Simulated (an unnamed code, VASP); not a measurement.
# Sc11In3 in two plane-wave programs, part 2 of 2

Aim: how closely do two programs agree when they are given the same cell, functional and k mesh?  The structure shown is the end of the VASP relaxation below.

VASP 6.6.1 and the unnamed code.

So far: The structure; VASP: relaxation, PBE.

## (3) the unnamed code: single point, PBE

Level of this step: the unnamed code beside VASP: Kohn-Sham DFT, plane waves, PBE (unnamed code).

The unnamed code runs on its default PAW (the set named soft_2) files.

The same cell, functional, mesh and smearing now go to the unnamed code, which takes its cutoff from its data sets.

File input.yaml:

```yaml
crystal:
  lattice:
    - [4.53040882, 0.0, 0.0]
    - [0.0, 4.53040882, 0.0]
    - [0.0, 0.0, 28.59122647]
  atoms:
    - { symbol: Sc, position: [0.5, 0.0, 0.26231823] }
    - { symbol: Sc, position: [0.0, 0.5, 0.26231823] }
    - { symbol: Sc, position: [0.5, 0.5, 0.34154549] }
    - { symbol: Sc, position: [0.5, 0.0, 0.42077274] }
    - { symbol: Sc, position: [0.0, 0.5, 0.42077274] }
    - { symbol: Sc, position: [0.5, 0.5, 0.50000032] }
    - { symbol: Sc, position: [0.5, 0.0, 0.57893329] }
    - { symbol: Sc, position: [0.0, 0.5, 0.57893329] }
    - { symbol: Sc, position: [0.5, 0.5, 0.65940835] }
    - { symbol: Sc, position: [0.5, 0.0, 0.73720814] }
    - { symbol: Sc, position: [0.0, 0.5, 0.73720814] }
    - { symbol: In, position: [0.0, 0.0, 0.34154549] }
    - { symbol: In, position: [0.0, 0.0, 0.5000007] }
    - { symbol: In, position: [0.0, 0.0, 0.65914016] }
hamiltonian:
  xc: pbe
  pseudopotentials: { kind: paw }
kpoints:
  mp_grid: { grid: [4, 4, 1] }
scf:
  occupations: { method: gaussian, width: 0.05 }
  n_extra_bands: 7
efield:
  axis: 3
  dipole_correction: true
  ramp_width: 0.04
output:
  forces: true
  eigenvalues: true
  write_density: true
  write_potential: true
  elf: true
  volumetric_format: npy
```

On the command line:

```bash
> dft run input.yaml --threads 4 --pin off --max-ram 9216MiB --backend cpu --events-out ev --progress --plain --runs-dir out
```

Numbers of over 12 decimals in the logs are rounded to 6 here.

Log:

```text
scf.n_extra_bands = 7 over 80 filled bands (N_el = 160.0): the run solves 87 bands
Engine: dft, aarch64-unknown-linux-gnu
Pseudopotentials: kind: paw
Pseudopotential: Sc, paw, valence charge 11, recommended cutoff 420 eV (normal), Sc.paw
Pseudopotential: In, paw, valence charge 13, recommended cutoff 420 eV (normal), In.paw
Functional definition: PBE
  parameter kappa = 0.804
  parameter beta = 0.066725
  exchange = pbe_x(kappa = kappa, mu = beta*pi^2/3)
  correlation = pbe_c(beta = beta)
Crystal: 14 atoms, lattice volume = 586.824 Å³
Basis set: ecut = 420 eV, 11527 PW (Γ), exchange–correlation on 64×64×384 points (8 copies of the dense FFT grid, shifted against one another)
Bands: 87, of which v1, the nominal top of the filled ones, is band 80 counted from 1 (79 counted from 0)
Symmetry: 8 space group operations
Space group: P4mm (ITA 99), of the structure as read, at distance tolerance 8.4e-5 Å
k-points: 6 of 16
Non-local potential: Sc, projectors of the file, l = 0: 3, l = 1: 2, l = 2: 3, l = 3: 1
Non-local potential: In, projectors of the file, l = 0: 2, l = 1: 2, l = 2: 2, l = 3: 2
PAW form: soft (Blöchl's): semilocal exchange-correlation on the pseudo side does not see the compensation charge
PAW one-centre angular grid: Sc, 590 points (default); XC on 64 Gauss nodes
PAW one-centre angular grid: In, 590 points (default); XC on 64 Gauss nodes
Initial density: superposition of atomic densities (neutral atoms: chi_scale 0, normalization atom), corrected by the library's trained network
Initial wavefunctions: pseudopotential atomic-orbital guess
Functional: x = pbe(κ = 0.804, μ = 0.219515), c = pbe(β = 0.066725)
SCF iter   1: F=—  HF=-40287.204839 eV  |F-HF|=—  |Δ(HF+E_count)|=         —  Δρ=4.25e-3  dr2=9.50e-1  ethr=1.77e-3  p=0.002 e·Å  D=6.30e-4 V/Å  ΔV_dip=-0.02 eV  dr2_dipole=2.23e-1  V_vac-E_F(+/−)=3.49/3.51 eV  ⟨swp⟩=8.3  Hψ=2315  notcnv=0
efield: sawtooth ramp at fractional position 0.9798 (placed from the atoms, in the widest stretch of the axis that holds none; the zero of the levels goes with the place), width 0.0400; the density the first Hamiltonian is built on has a dipole p = 0.002 e·Å; the dipole correction subtracts the counter field D = 6.30e-4 V/Å, which shifts the + side's vacuum level by -0.02 eV against the − side's; the planar-averaged density in the ramp window peaks in size at 1.1e-4 e/Å³
preconditioner: auto → LDOS  [metal: Δε(μ)=0.009 eV  Ē_g=7.201 eV  σ=0.050 eV  W_gap=0.10  n_scr=114 (ndim 8)  ℏωp=13.0 eV  f_vac=0.385  D(μ)=46.03/eV (n_scr^D=518)  β→1.0]
SCF iter   2: F=—  HF=-40287.168026 eV  |F-HF|=—  |Δ(HF+E_count)|=   3.68e-2  Δρ=2.02e-3  dr2=1.44e-1  ethr=5.94e-4  p=0.000 e·Å  D=1.02e-4 V/Å  ΔV_dip=-0.00 eV  dr2_dipole=5.33e-3  V_vac-E_F(+/−)=3.39/3.40 eV  ⟨swp⟩=1.8  Hψ=664  notcnv=0  defer=1
SCF iter   3: F=—  HF=-40287.174574 eV  |F-HF|=—  |Δ(HF+E_count)|=   6.55e-3  Δρ=1.01e-3  dr2=1.13e-2  ethr=9.03e-5  p=0.000 e·Å  D=8.70e-5 V/Å  ΔV_dip=-0.00 eV  dr2_dipole=1.35e-6  V_vac-E_F(+/−)=3.39/3.40 eV  ⟨swp⟩=2.7  Hψ=617  notcnv=0  defer=1
SCF iter   4: F=—  HF=-40287.174890 eV  |F-HF|=—  |Δ(HF+E_count)|=   3.15e-4  Δρ=4.73e-4  dr2=3.95e-3  ethr=7.05e-6  p=0.000 e·Å  D=4.87e-5 V/Å  ΔV_dip=-0.00 eV  dr2_dipole=4.15e-4  V_vac-E_F(+/−)=3.38/3.38 eV  ⟨swp⟩=2.2  Hψ=778  notcnv=0  defer=1
SCF iter   5: F=—  HF=-40287.175307 eV  |F-HF|=—  |Δ(HF+E_count)|=   4.17e-4  Δρ=2.50e-4  dr2=6.09e-4  ethr=2.47e-6  p=0.000 e·Å  D=7.14e-5 V/Å  ΔV_dip=-0.00 eV  dr2_dipole=8.02e-7  V_vac-E_F(+/−)=3.38/3.38 eV  ⟨swp⟩=2.5  Hψ=764  notcnv=0  defer=1
SCF iter   6: F=—  HF=-40287.175456 eV  |F-HF|=—  |Δ(HF+E_count)|=   1.49e-4  Δρ=1.16e-4  dr2=2.56e-4  ethr=3.81e-7  p=0.000 e·Å  D=7.21e-5 V/Å  ΔV_dip=-0.00 eV  dr2_dipole=1.40e-5  V_vac-E_F(+/−)=3.38/3.38 eV  ⟨swp⟩=2.5  Hψ=712  notcnv=0  defer=1
SCF iter   7: F=—  HF=-40287.175464 eV  |F-HF|=—  |Δ(HF+E_count)|=   8.34e-6  Δρ=6.57e-5  dr2=7.28e-5  ethr=1.60e-7  p=0.000 e·Å  D=6.05e-5 V/Å  ΔV_dip=-0.00 eV  dr2_dipole=3.35e-7  V_vac-E_F(+/−)=3.38/3.38 eV  ⟨swp⟩=2.0  Hψ=665  notcnv=0  defer=1
SCF iter   8: F=—  HF=-40287.175413 eV  |F-HF|=—  |Δ(HF+E_count)|=   5.15e-5  Δρ=3.74e-5  dr2=2.67e-5  ethr=4.55e-8  p=0.000 e·Å  D=6.15e-5 V/Å  ΔV_dip=-0.00 eV  dr2_dipole=1.76e-10  V_vac-E_F(+/−)=3.38/3.38 eV  ⟨swp⟩=2.3  Hψ=703  notcnv=0  defer=1
SCF iter   9: F=—  HF=-40287.175412 eV  |F-HF|=—  |Δ(HF+E_count)|=   1.18e-6  Δρ=1.74e-5  dr2=4.55e-6  ethr=1.67e-8  p=0.000 e·Å  D=6.46e-5 V/Å  ΔV_dip=-0.00 eV  dr2_dipole=5.79e-8  V_vac-E_F(+/−)=3.38/3.38 eV  ⟨swp⟩=2.5  Hψ=830  notcnv=0  defer=1
SCF iter  10: F=—  HF=-40287.175412 eV  |F-HF|=—  |Δ(HF+E_count)|=   4.25e-7  Δρ=6.95e-6  dr2=7.07e-7  ethr=2.84e-9  p=0.000 e·Å  D=6.77e-5 V/Å  ΔV_dip=-0.00 eV  dr2_dipole=3.62e-8  V_vac-E_F(+/−)=3.38/3.38 eV  ⟨swp⟩=2.5  Hψ=714  notcnv=0  defer=1
SCF iter  11: F=—  HF=-40287.175412 eV  |F-HF|=—  |Δ(HF+E_count)|=   1.15e-7  Δρ=3.98e-6  dr2=2.28e-7  ethr=4.42e-10  p=0.000 e·Å  D=6.94e-5 V/Å  ΔV_dip=-0.00 eV  dr2_dipole=6.83e-9  V_vac-E_F(+/−)=3.38/3.38 eV  ⟨swp⟩=2.5  Hψ=807  notcnv=0  defer=1
SCF iter  12: F=-40287.175412 eV  HF=-40287.175412 eV  |F-HF|=3.89e-8  |Δ(HF+E_count)|=   4.36e-9  Δρ=1.87e-6  dr2=5.44e-8  ethr=6.25e-11  p=0.000 e·Å  D=6.94e-5 V/Å  ΔV_dip=-0.00 eV  dr2_dipole=1.28e-9  V_vac-E_F(+/−)=3.38/3.38 eV  ⟨swp⟩=16.2  Hψ=3910  notcnv=0
the search or the solves at the SCF's close seem to have found levels that the self-consistency loop had missed (the run counts 1). By its estimate they hold under 1e-12 electrons; where the run keeps them, the occupations were computed again with them
SCF 1 converged in 12 iterations: F = -40287.175412 eV  dr2 = 5.44e-8
  greatest PAW one-centre occupation: 0.998 electrons in one spin orbital (limit 2), on the Sc atom at site 4 (counted from 0), in its partial waves of l = 0
WARN: The output density's exchange-correlation potential varies sharply where the density is thin. Do not read a vacuum level from v_tot or v_xc, or from such a field of the output density. On a cell that repeats whose density bears no net charge and no dipole along the vacuum's axis use v_es (v_loc + v_h of the components); under efield.dipole_correction with no amplitude use v_es + v_field, which holds any externa [...]
SCF converged after 12 iterations
Free energy (F): -40287.175412 eV
Harris-Foulkes:  -40287.175412 eV  (|F-HF|=3.89e-8)
Internal energy: -40287.109406 eV  (E = F + TS)
E sigma→0 (E₀):  -40287.142409 eV
Entropy (-TS):   -0.066007 eV (-4.715 meV/atom)
Fermi energy:    4.406577 eV
Dipole field:    D = 0.000098 V/Å  (p = 0.000316 e·Å, saw-weighted, corrected)
Work function:   Φ+ = 3.3790 eV   Φ− = 3.3818 eV
Levels:          The Fermi level and band energies are counted from a zero that moves with the ramp; work functions are not
--- Per-component energies (eV) ---
  E_band       = -2758.823853
  E_kinetic    = 3594.801167
  E_local      = -122196.233831  (includes V_loc(G=0)·N_el)
  E_nonlocal   = 2018.060186
  E_hartree    = 58864.152822
  E_xc         = -1791.095823
  E_vxc        = -1715.546495  (∫ρ·V_xc dr)
  E_paw        = -22975.406281  (= ΣΔE_a)
  E_vpaw       = -2188.189511  (= ΣTr[D̂ρ^β])
  E_aug_tail   = 0.000178  (compensation charges beyond the density's cutoff)
  E_efield     = 0.000000  (sawtooth field / dipole correction)
  E_vefield    = -0.000113  (∫n·V_field dr)
  E_ewald      = 42198.612176
  E_smearing   = -0.066007  (= −TS)
  E_closure    = 0.000000  (closes the sum)
  Σ components = -40287.175412   (vs F -40287.175412, Δ=0.00e0)
--- Forces (eV/Å), atoms counted from 1 ---
  atom   1  Sc     0.00000000     0.00000000     0.13073484
  atom   2  Sc     0.00000000     0.00000000     0.13073484
  atom   3  Sc     0.00000000     0.00000000    -0.20716565
  atom   4  Sc     0.00000000     0.00000000     0.06321792
  atom   5  Sc     0.00000000     0.00000000     0.06321792
  atom   6  Sc     0.00000000     0.00000000    -0.02194420
  atom   7  Sc     0.00000000     0.00000000     0.01854538
  atom   8  Sc     0.00000000     0.00000000     0.01854538
  atom   9  Sc     0.00000000     0.00000000     0.00160235
  atom  10  Sc     0.00000000     0.00000000    -0.04084836
  atom  11  Sc     0.00000000     0.00000000    -0.04084836
  atom  12  In     0.00000000     0.00000000    -0.14319735
  atom  13  In     0.00000000     0.00000000    -0.00039221
  atom  14  In     0.00000000     0.00000000     0.02778966
  max |Σ_I F_I| component: 7.85e-6 eV/Å
--- Band table (eV; the first three rows and the last of 6) ---
  k-point 0: bands = [... 76 lower, 4.1276, 4.1643, 4.1643, 4.2112, 4.2490, 4.2490, 4.3069, 4.3896, ... 3 higher]
  k-point 1: bands = [... 76 lower, 4.0918, 4.2807, 4.3269, 4.4209, 4.4267, 4.4595, 4.6121, 4.6720, ... 3 higher]
  k-point 2: bands = [... 76 lower, 4.1959, 4.4355, 4.4723, 4.4810, 4.5622, 4.5827, 4.8057, 4.8127, ... 3 higher]
  k-point 5: bands = [... 76 lower, 3.8853, 3.8853, 4.3869, 4.3902, 4.3902, 4.4119, 4.4559, 4.5585, ... 3 higher]
```

The job ended after 14 s (4 threads of Arm Neoverse V1, shared host; peak memory 1.3 GiB).

## (4) Comparison

Known differences besides the PAW data sets themselves: the data sets hold 160 valence electrons in the unnamed code (default PAW (the set named soft_2) files) and 130 in VASP; the cutoff is 420 eV in the unnamed code and 300 eV in VASP (PREC = Normal, projectors in real space); VASP leaves aspherical gradient terms in its spheres out (LASPH is not set), the unnamed code keeps them. Total energies have different zeros and are not compared.

Forces on 10 of the 14 atoms, picked by the larger force of the two programs (eV/Å; atoms numbered as in POSCAR):

```
atom       unnamed x, y, z          VASP x, y, z
 Sc1   0.000, 0.000, 0.131   0.000, 0.000, 0.101
 Sc2   0.000, 0.000, 0.131   0.000, 0.000, 0.101
 Sc3  0.000, 0.000, -0.207  0.000, 0.000, -0.208
 Sc4   0.000, 0.000, 0.063   0.000, 0.000, 0.062
 Sc5   0.000, 0.000, 0.063   0.000, 0.000, 0.062
 Sc6  0.000, 0.000, -0.022  0.000, 0.000, -0.023
Sc10  0.000, 0.000, -0.041  0.000, 0.000, -0.006
Sc11  0.000, 0.000, -0.041  0.000, 0.000, -0.006
In12  0.000, 0.000, -0.143  0.000, 0.000, -0.145
In14   0.000, 0.000, 0.028   0.000, 0.000, 0.029
```

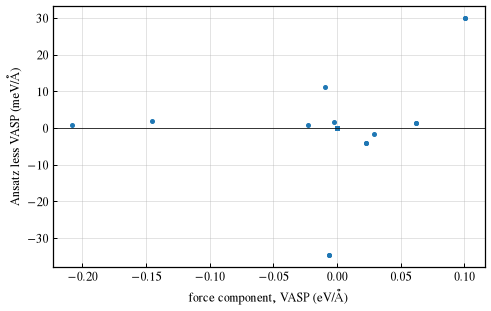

Difference of the force components against their size.

The forces differ by 10 meV/Å r.m.s., which is 21.5 % of the r.m.s. force of 0.05 eV/Å (both taken over all components, held atoms included).

## (5) Results

```yaml
r_m_s_force_difference_single_point_pbe: 10 meV/Å
```

The r.m.s. force difference is 10 meV/Å (single point, PBE), within the 12 meV/Å picked in this series as the mark of a large difference. Differences of this kind measure data sets and numerical settings, not the functional's error against experiment.

[Lines on the potential files, build, host, timing and source positions are cut from VASP's logs without a mark.]

[Logs are printed without paths, hosts, clocks, repeated set-up lines and the standing remarks that a program may print on its own settings, such as how far it seeks lower states.]

[Hosts, paths, dates, database ids (printed as entryN), source tags and the programs' standing remarks are cut or masked in the printed files.]
